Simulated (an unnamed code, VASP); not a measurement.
## InSe: VASP beside the unnamed code

Wanted: the spread between two codes on one cell, functional and k mesh. Other levels of theory on this material are compared in a session of their own. Valence electrons are named where the data sets of a main pair hold unlike numbers.

Main program and level: unnamed code; plane waves, with VASP 6.6.1 beside it; band structure at PBEsol and band structure at r2SCAN.

The database entry behind the starting cell differs from later determinations by our own check (c about 1.5 % long), so it need not match the best structure at ambient conditions.

**1. Set-up**

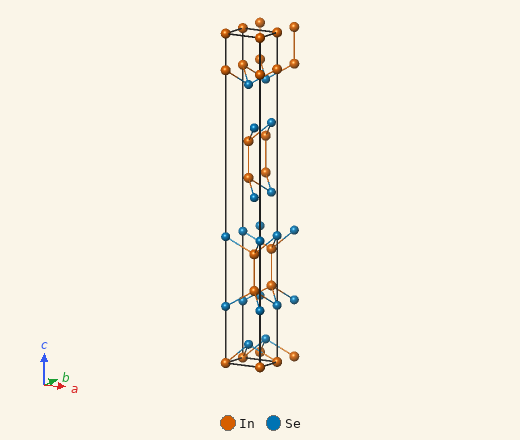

The cell as given, slightly off an axis (indium orange, selenium blue). 1×2×1 cells are drawn. This picture shows the conventional cell, with its axes. Bonds to atoms that aren't drawn are left out. Some periodic images of atoms are drawn too.

**2. The unnamed code: band structure, PBEsol**

The unnamed code runs on its default PAW (the set named soft_2) files.

Levels along a path test the potential and the projectors away from the mesh points.

Contents of input.yaml:

```yaml
crystal:
  lattice:
    - [2.0, 1.1547005384, 8.44]
    - [-2.0, 1.1547005384, 8.44]
    - [0.0, -2.3094010768, 8.44]
  atoms:
    - { symbol: In, position: [0.0, 0.0, 0.0] }
    - { symbol: In, position: [0.1114, 0.1114, 0.1114] }
    - { symbol: Se, position: [0.6165, 0.6165, 0.6165] }
    - { symbol: Se, position: [0.8281, 0.8281, 0.8281] }
hamiltonian:
  xc: pbesol
  pseudopotentials: { kind: paw }
kpoints:
  mp_grid: { grid: [4, 4, 4] }
  band_path:
    path:
      - [0.0, 0.0, 0.0]
      - [0.13333, 0.0, 0.0]
      - [0.3, 0.0, 0.0]
      - [0.46667, 0.0, 0.0]
      - [0.5, 0.03583, -0.03583]
      - [0.5, 0.09554, -0.09554]
      - [0.5, 0.15526, -0.15526]
      - [0.77807, 0.5, 0.22193]
      - [0.67112, 0.5, 0.32888]
      - [0.56417, 0.5, 0.43583]
      - [0.5, 0.5, 0.5]
      - [0.46667, 0.46667, 0.46667]
      - [0.3, 0.3, 0.3]
      - [0.13333, 0.13333, 0.13333]
      - [0.0, 0.0, 0.0]
      - [0.11319, 0.0, -0.11319]
      - [0.20374, 0.0, -0.20374]
      - [0.31693, 0.0, -0.31693]
      - [0.62834, 0.37166, 0.0]
      - [0.57487, 0.42513, 0.0]
      - [0.52139, 0.47861, 0.0]
      - [0.52139, 0.52139, 0.02389]
      - [0.57487, 0.57487, 0.0836]
      - [0.62834, 0.62834, 0.14332]
      - [0.64973, 0.64973, 0.20054]
      - [0.59626, 0.59626, 0.30749]
      - [0.54278, 0.54278, 0.41444]
      - [0.5, 0.0, 0.0]
      - [0.60695, 0.11319, 0.11319]
      - [0.7139, 0.22638, 0.22638]
      - [0.82085, 0.33957, 0.33957]
    npoints: 1
scf:
  occupations: { method: gaussian, width: 0.02 }
  n_extra_bands: 8
output:
  forces: true
  stress: true
  eigenvalues: true
```

Command:

```
$ dft run input.yaml --threads 2 --pin off --max-ram 4608MiB --backend cpu --events-out ev --progress --plain --runs-dir out
```

Numbers of over 12 decimals in the logs are rounded to 6 here.

Output:

```text
basis.fft_grid_basis auto: the FFT boxes are laid along the combinations [[1, 0, -1], [0, 1, -1], [0, 0, 1]] of the cell's own vectors, 4.000, 4.000 and 8.750 Å long. The dense box has 27×27×60 points. Along the cell's own vectors, as sized, it would have 60×60×60, 4.94 times as many. Of the 6 symmetry operations that the crystal satisfies within crystal.symmetry.tolerance (time reversal apart; of a slab, those that  [...]
scf.n_extra_bands = 8 over 29 filled bands (N_el = 58.0): the run solves 37 bands
Engine: dft, aarch64-unknown-linux-gnu
Pseudopotentials: kind: paw
Pseudopotential: In, paw, valence charge 13, recommended cutoff 420 eV (normal), In.paw
Pseudopotential: Se, paw, valence charge 16, recommended cutoff 420 eV (normal), Se.paw
Functional definition: PBEsol
  exchange = pbesol_x
  correlation = pbesol_c
Crystal: 4 atoms, lattice volume = 116.948 Å³
Basis set: ecut = 420 eV, 2309 PW (Γ), FFT grids on a1−a3, a2−a3, a3, exchange–correlation on 54×54×120 points (8 copies of the dense FFT grid, shifted against one another)
Bands: 37, of which v1, the nominal top of the filled ones, is band 29 counted from 1 (28 counted from 0)
Symmetry: 6 space group operations
Space group: R3m (ITA 160), of the structure as read, at distance tolerance 4.9e-5 Å
k-points: 13 of 64 (time reversal used)
Non-local potential: In, projectors of the file, l = 0: 2, l = 1: 2, l = 2: 2, l = 3: 2
Non-local potential: Se, projectors of the file, l = 0: 2, l = 1: 2, l = 2: 3, l = 3: 1
PAW form: soft (Blöchl's): semilocal exchange-correlation on the pseudo side does not see the compensation charge
PAW frozen core: In, regenerated for the run's functional, and the local potential with it (the file was generated under x = pbe(κ = 0.804, μ = 0.219515), c = pbe(β = 0.066725))
PAW frozen core: Se, regenerated for the run's functional, and the local potential with it (the file was generated under x = pbe(κ = 0.804, μ = 0.219515), c = pbe(β = 0.066725))
PAW one-centre angular grid: In, 590 points (default); XC on 64 Gauss nodes
PAW one-centre angular grid: Se, 590 points (default); XC on 64 Gauss nodes
Initial density: superposition of atomic densities (neutral atoms: chi_scale 0, normalization atom), corrected by the library's trained network
Initial wavefunctions: pseudopotential atomic-orbital guess
Functional: x = pbesol(κ = 0.804, μ = 0.123457), c = pbesol(β = 0.046)
SCF iter   1: F=—  HF=-21901.085457 eV  |F-HF|=—  |Δ(HF+E_count)|=         —  Δρ=3.39e-3  dr2=3.13e-2  ethr=1.77e-3  ⟨swp⟩=6.8  Hψ=2028  notcnv=0
preconditioner: auto → Resta (q_TF=auto, 2.427 Å⁻¹)  ε∞=3.1  [insulator: Δε(μ)=0.330 eV  Ē_g=14.651 eV  σ=0.020 eV  W_gap=1.00  n_scr=30 (ndim 8)  ℏωp=21.2 eV  f_vac=0.086  D(μ)=0.00/eV (n_scr^D=0)  ε∞_Penn≈3.1]
SCF iter   2: F=—  HF=-21901.075406 eV  |F-HF|=—  |Δ(HF+E_count)|=   1.01e-2  Δρ=1.49e-3  dr2=2.39e-3  ethr=5.39e-5  ⟨swp⟩=3.1  Hψ=728  notcnv=0  defer=32
SCF iter   3: F=—  HF=-21901.074959 eV  |F-HF|=—  |Δ(HF+E_count)|=   4.48e-4  Δρ=5.75e-4  dr2=4.19e-4  ethr=4.11e-6  ⟨swp⟩=2.0  Hψ=735  notcnv=0  defer=32
SCF iter   4: F=—  HF=-21901.075005 eV  |F-HF|=—  |Δ(HF+E_count)|=   4.60e-5  Δρ=1.83e-4  dr2=4.27e-5  ethr=7.23e-7  ⟨swp⟩=2.4  Hψ=603  notcnv=0  defer=32
SCF iter   5: F=—  HF=-21901.075029 eV  |F-HF|=—  |Δ(HF+E_count)|=   2.42e-5  Δρ=2.77e-5  dr2=1.26e-6  ethr=7.37e-8  ⟨swp⟩=2.0  Hψ=558  notcnv=0  defer=32
SCF iter   6: F=-21901.075030 eV  HF=-21901.075030 eV  |F-HF|=1.93e-8  |Δ(HF+E_count)|=   1.44e-6  Δρ=7.79e-6  dr2=8.90e-8  ethr=1.72e-10  ⟨swp⟩=8.1  Hψ=2383  notcnv=0
SCF 1 converged in 6 iterations: F = -21901.075030 eV  dr2 = 8.90e-8
  greatest PAW one-centre occupation: 1.000 electrons in one spin orbital (limit 2), on the Se atom at site 3 (counted from 0), in its partial waves of l = 2
NSCF: frozen V_eff on 31 k-points
SCF converged after 6 iterations
Free energy (F): -21901.075030 eV
Harris-Foulkes:  -21901.075030 eV  (|F-HF|=1.93e-8)
Internal energy: -21901.075030 eV  (E = F + TS)
E sigma→0 (E₀):  -21901.075030 eV
Fermi energy:    7.327869 eV
--- Per-component energies (eV) ---
  E_band       = -919.896908
  E_kinetic    = 723.691979
  E_local      = -7925.363656  (includes V_loc(G=0)·N_el)
  E_nonlocal   = -448.481316
  E_hartree    = 3647.970311
  E_xc         = -633.026431
  E_vxc        = -395.168072  (∫ρ·V_xc dr)
  E_paw        = -11904.149644  (= ΣΔE_a)
  E_vpaw       = -170.527969  (= ΣTr[D̂ρ^β])
  E_aug_tail   = -0.001163  (compensation charges beyond the density's cutoff)
  E_ewald      = -5364.203816
  E_core_change = 2.488706  (= ΣΔE_core)
  E_smearing   = -0.000000  (= −TS)
  E_closure    = -0.000000  (closes the sum)
  Σ components = -21901.075030   (vs F -21901.075030, Δ=0.00e0)
--- Forces (eV/Å), atoms counted from 1 ---
  atom   1  In     0.00000000     0.00000000     0.27018719
  atom   2  In     0.00000000     0.00000000    -0.28690337
  atom   3  Se     0.00000000    -0.00000000    -0.07587672
  atom   4  Se     0.00000000    -0.00000000     0.09263770
  max |Σ_I F_I| component: 4.48e-5 eV/Å
--- Stress (GPa, compression-positive) ---
        0.879591       0.000000       0.000000
        0.000000       0.879591       0.000000
       -0.000000      -0.000000      -0.580720
  P = ⅓ Tr σ = 0.3928 GPa (3.928 kbar)
--- Band table (eV; the first three rows and the last of 13) ---
  k-point 0: bands = [... 25 lower, 5.8637, 5.8637, 5.9567, 5.9567, 8.7933, 9.1536, 11.5113, 11.5113, ... 4 higher]
  k-point 1: bands = [... 25 lower, 5.1069, 5.2656, 5.4029, 6.1429, 9.1053, 9.3019, 11.1179, 11.3285, ... 4 higher]
  k-point 2: bands = [... 25 lower, 4.7555, 4.8165, 4.9172, 5.4714, 8.2872, 9.0648, 10.7113, 11.0619, ... 4 higher]
  k-point 12: bands = [... 25 lower, 5.7944, 6.0325, 6.0325, 7.1585, 7.4972, 9.2189, 11.4272, 11.4272, ... 4 higher]
```

Wall time 10 s (2 threads of Arm Neoverse N1, shared host); peak memory 0.36 GiB; 19 s of CPU time.

Reading the cycles: dr2 is the Hartree energy of the density residual (eV), the measure of convergence; HF is the Harris–Foulkes estimate of the energy, which meets the free energy F at convergence.

**3. VASP: band structure, PBEsol**

The same cell, functional, mesh and smearing now go to VASP, with its own data sets.

Lines of VASP's logs that name or quote its potential files are left out.

Contents of INCAR:

```
SYSTEM = InSe
PREC = Accurate
ENCUT = 400
EDIFF = 1E-06
NELM = 100
ISMEAR = 0
SIGMA = 0.02
LREAL = .FALSE.
ALGO = Normal
GGA = PS
NBANDS = 33
LORBIT = 11
LWAVE = .FALSE.
LCHARG = .FALSE.
KPAR = 8
```

Contents of POSCAR:

```
InSe
1.0
    2.0000000000      1.1547005384      8.4400000000
   -2.0000000000      1.1547005384      8.4400000000
    0.0000000000     -2.3094010768      8.4400000000
In Se
2 2
Direct
    0.0000000000      0.0000000000      0.0000000000
    0.1114000000      0.1114000000      0.1114000000
    0.6165000000      0.6165000000      0.6165000000
    0.8281000000      0.8281000000      0.8281000000
```

Contents of KPOINTS:

```
Automatic mesh
0
Gamma
4 4 4
0 0 0
```

Contents of KPOINTS_OPT:

```
Line mode
16
Line-mode
Reciprocal
  0.00000000   0.00000000   0.00000000 GAMMA
  0.50000000   0.00000000   0.00000000 L

  0.50000000   0.00000000   0.00000000 L
  0.50000000   0.17914517  -0.17914517 B1

  0.82085483   0.50000000   0.17914517 B
  0.50000000   0.50000000   0.50000000 Z

  0.50000000   0.50000000   0.50000000 Z
  0.00000000   0.00000000   0.00000000 GAMMA

  0.00000000   0.00000000   0.00000000 GAMMA
  0.33957259   0.00000000  -0.33957259 X

  0.66042741   0.33957259   0.00000000 Q
  0.50000000   0.50000000   0.00000000 F

  0.50000000   0.50000000   0.00000000 F
  0.66042741   0.66042741   0.17914517 P1

  0.66042741   0.66042741   0.17914517 P1
  0.50000000   0.50000000   0.50000000 Z

  0.50000000   0.00000000   0.00000000 L
  0.82085483   0.33957259   0.33957259 P
```

Potentials, in the order of the species: In_d and Se (PBE family, release 64).

Command:

```
$ mpirun -np 8 vasp_std
```

Output:

```text
[banner, memory and clock lines left out]
running    8 mpi-ranks, on    1 nodes
 distrk:  each k-point on    1 cores,    8 groups
 distr:  one band on    1 cores,    1 groups

 POSCAR found type information on POSCAR InSe
 POSCAR found :  2 types and       4 ions
|                                                                             |
|           W    W    AA    RRRRR   N    N  II  N    N   GGGG   !!!           |
|           W    W   A  A   R    R  NN   N  II  NN   N  G    G  !!!           |
|           W    W  A    A  R    R  N N  N  II  N N  N  G       !!!           |
|           W WW W  AAAAAA  RRRRR   N  N N  II  N  N N  G  GGG   !            |
|           WW  WW  A    A  R   R   N   NN  II  N   NN  G    G                |
|           W    W  A    A  R    R  N    N  II  N    N   GGGG   !!!           |
|                                                                             |
|     For optimal performance we recommend to set                             |
|       NCORE = 2 up to number-of-cores-per-socket                            |
|     NCORE specifies how many cores store one orbital (NPAR=cpu/NCORE).      |
|     This setting can greatly improve the performance of VASP for DFT.       |
|     The default, NCORE=1 might be grossly inefficient on modern             |
|     multi-core architectures or massively parallel machines. Do your        |
|     Unfortunately you need to use the default for GW and RPA                |
|     calculations (for HF NCORE is supported but not extensively tested      |
|     yet).                                                                   |
|                                                                             |

|                                                                             |
|               ----> ADVICE to this user running VASP <----                  |
|                                                                             |
|     You enforced a specific xc type in the INCAR file but a different       |
|     [... a line on the potential file left out ...]
|     I HOPE YOU KNOW WHAT YOU ARE DOING!                                     |
|                                                                             |

 LDA part: xc-table for (Slater+PW92), standard interpolation
 POSCAR, INCAR and KPOINTS ok, starting setup
 FFT: planning ... GRIDC
 FFT: planning ... GRID_SOFT
 FFT: planning ... GRID
 WAVECAR not read
 entering main loop
       N       E                     dE             d eps       ncg     rms          rms(c)
DAV:   1     0.317715550434E+03    0.31772E+03   -0.14213E+04   866   0.106E+03
DAV:   2     0.214253799692E+02   -0.29629E+03   -0.28120E+03   882   0.307E+02
DAV:   3    -0.143696529721E+02   -0.35795E+02   -0.35222E+02  1044   0.117E+02
DAV:   4    -0.159197830006E+02   -0.15501E+01   -0.15464E+01  1036   0.256E+01
DAV:   5    -0.159929971431E+02   -0.73214E-01   -0.73202E-01  1316   0.515E+00    0.653E+00
DAV:   6    -0.155444762362E+02    0.44852E+00   -0.65680E-01  1250   0.129E+01    0.396E+00
DAV:   7    -0.155106239068E+02    0.33852E-01   -0.28518E-01  1220   0.356E+00    0.112E+00
DAV:   8    -0.155074689205E+02    0.31550E-02   -0.27525E-02  1306   0.155E+00    0.540E-01
DAV:   9    -0.155076577819E+02   -0.18886E-03   -0.41322E-03  1074   0.415E-01    0.135E-01
DAV:  10    -0.155077066564E+02   -0.48875E-04   -0.26079E-04  1099   0.102E-01    0.645E-02
DAV:  11    -0.155077680862E+02   -0.61430E-04   -0.85666E-05  1080   0.712E-02    0.203E-02
DAV:  12    -0.155077660356E+02    0.20506E-05   -0.10307E-05  1292   0.288E-02    0.132E-02
DAV:  13    -0.155077687853E+02   -0.27497E-05   -0.41445E-06   831   0.857E-03    0.467E-03
DAV:  14    -0.155077691132E+02   -0.32789E-06   -0.89619E-07   779   0.116E-02
   1 F= -.15507769E+02 E0= -.15507769E+02  d E =-.493003E-31
 Start KPOINTS_OPT (optional k-point list driver)
k-point batch [1-13\144]
       N       E                     dE             ncg
DAV:   1     0.141622925591E+04   -0.35961E+04      866
DAV:   2    -0.247268744410E+04   -0.38889E+04      890
DAV:   3    -0.296032851095E+04   -0.48764E+03     1074
DAV:   4    -0.298169594272E+04   -0.21367E+02     1020
DAV:   5    -0.298265313822E+04   -0.95720E+00     1316
DAV:   6    -0.298266669024E+04   -0.13552E-01     1060
DAV:   7    -0.298266749961E+04   -0.80937E-03     1332
DAV:   8    -0.298266751236E+04   -0.12752E-04     1044
DAV:   9    -0.298266751272E+04   -0.35588E-06      732
[...]
k-point batch [144-144\144]
       N       E                     dE             ncg
DAV:   1     0.122860785827E+05   -0.91490E+03       66
DAV:   2     0.120002955246E+05   -0.28578E+03       74
DAV:   3     0.119642896619E+05   -0.36006E+02       83
DAV:   4     0.119626814440E+05   -0.16082E+01       76
DAV:   5     0.119626011087E+05   -0.80335E-01      116
DAV:   6     0.119626005444E+05   -0.56423E-03       76
DAV:   7     0.119626005114E+05   -0.33039E-04      108
DAV:   8     0.119626005107E+05   -0.67723E-06       60
```

From OUTCAR (step 3):

```text
ion  position               nearest neighbor table
   1  0.000  0.000  0.000-   3 2.64   3 2.64   3 2.64   2 2.82
   2  0.111  0.111  0.111-   4 2.63   4 2.63   4 2.63   1 2.82
   3  0.617  0.617  0.617-   1 2.64   1 2.64   1 2.64
   4  0.828  0.828  0.828-   2 2.63   2 2.63   2 2.63

  LATTYP: Found a trigonal (rhomboedric) cell.
 ALAT       =     8.7502533297
 COS(alpha) =     0.8955162542

 Subroutine GETGRP returns: Found  6 space group operations
 (whereof  6 operations were pure point group operations)

The static configuration has the point symmetry C_3v.

 Found     13 irreducible k-points:

   k-points           NKPTS =     13   k-points in BZ     NKDIM =     13   number of bands    NBANDS=     33

   dimension x,y,z NGX =    60 NGY =   60 NGZ =   60
   dimension x,y,z NGXF=   120 NGYF=  120 NGZF=  120

   ENCUT  =  400.0 eV  29.40 Ry    5.42 a.u.  14.27 14.27 14.27*2*pi/ulx,y,z

   NELECT =      38.0000    total number of electrons

 k-points in reciprocal lattice and weights: Automatic mesh
   0.00000000  0.00000000  0.00000000       0.016
   0.25000000 -0.00000000  0.00000000       0.094
   0.50000000 -0.00000000  0.00000000       0.047
   0.25000000  0.25000000  0.00000000       0.094
   0.50000000  0.25000000  0.00000000       0.188
  -0.25000000  0.25000000  0.00000000       0.094
   0.50000000  0.50000000  0.00000000       0.047
   0.25000000  0.25000000  0.25000000       0.031
   0.50000000  0.25000000  0.25000000       0.094
  -0.25000000  0.25000000  0.25000000       0.094
   0.50000000  0.50000000  0.25000000       0.094
  -0.25000000  0.50000000  0.25000000       0.094
   0.50000000  0.50000000  0.50000000       0.016

 average (electrostatic) potential at core
       1 -97.0136       2 -97.0151       3 -54.0122       4 -54.0144

 E-fermi :   4.1489

 k-point     1 :       0.0000    0.0000    0.0000
  band No.  band energies     occupation
    ...
     15       2.4337      2.00000
     16       2.6863      2.00000
     17       2.6863      2.00000
     18       2.7789      2.00000
     19       2.7789      2.00000
     20       5.6050      0.00000
     21       5.9699      0.00000
     22       8.3285      0.00000
     23       8.3285      0.00000
     24       9.0867      0.00000
    ...

 k-point     2 :       0.2500   -0.0000    0.0000
  band No.  band energies     occupation
    ...
     15       0.4663      2.00000
     16       1.9314      2.00000
     17       2.0868      2.00000
     18       2.2239      2.00000
     19       2.9705      2.00000
     20       5.9244      0.00000
     21       6.1207      0.00000
     22       7.9336      0.00000
     23       8.1467      0.00000
     24       8.7087      0.00000
    ...

 k-point     3 :       0.5000   -0.0000    0.0000
  band No.  band energies     occupation
    ...
     15       0.4934      2.00000
     16       1.5820      2.00000
     17       1.6371      2.00000
     18       1.7372      2.00000
     19       2.2995      2.00000
     20       5.1060      0.00000
     21       5.8822      0.00000
     22       7.5302      0.00000
     23       7.8787      0.00000
     24       8.7560      0.00000
    ...

  Total        0.6763893      0.6763893     -0.4034502     -0.0000000     -0.0000000      0.0000000
  in kB        9.2664684      9.2664684     -5.5272289     -0.0000000     -0.0000000      0.0000000
  external PRESSURE =       4.3352360 kB  Pullay stress =       0.0000000 kB

  energy-cutoff  :      400.00
  volume of cell :      116.95
      direct lattice vectors                 reciprocal lattice vectors
     2.000000000  1.154700538  8.440000000     0.250000000  0.144337567  0.039494471
    -2.000000000  1.154700538  8.440000000    -0.250000000  0.144337567  0.039494471
     0.000000000 -2.309401077  8.440000000     0.000000000 -0.288675135  0.039494471

 POSITION                                       TOTAL-FORCE (eV/Angst)
 -----------------------------------------------------------------------------------
      0.00000      0.00000      0.00000         0.000000     -0.000000      0.289579
      0.00000      0.00000      2.82065         0.000000      0.000000     -0.306479
      0.00000      0.00000     15.60978         0.000000      0.000000     -0.097789
      0.00000      0.00000     20.96749         0.000000      0.000000      0.114689
 -----------------------------------------------------------------------------------
    total drift:                               -0.000000     -0.000000     -0.000450

  FREE ENERGIE OF THE ION-ELECTRON SYSTEM (eV)
  ---------------------------------------------------
  free  energy   TOTEN  =       -15.5077691132 eV

  energy  without entropy=      -15.5077691132  energy(sigma->0) =      -15.50776911

 total charge
# of ion       s       p       d       tot
------------------------------------------
    1        0.855   0.673   9.886  11.415
    2        0.855   0.675   9.886  11.417
    3        1.473   2.335   0.023   3.831
    4        1.473   2.336   0.024   3.832
--------------------------------------------------
tot          4.656   6.019  19.819  30.495

[... 3 further parts left out ...]
```

The run ends at a pressure of 0.43 GPa, with forces up to 0.31 eV/Å.

(Continued in part 2 of 2.)

[Lines on the potential files, build, host, timing and source positions are cut from VASP's logs without a mark.]

[Logs are printed without paths, hosts, clocks, repeated set-up lines and the standing remarks that a program may print on its own settings, such as how far it seeks lower states.]

[Hosts, paths, dates, database ids (printed as entryN), source tags and the programs' standing remarks are cut or masked in the printed files.]
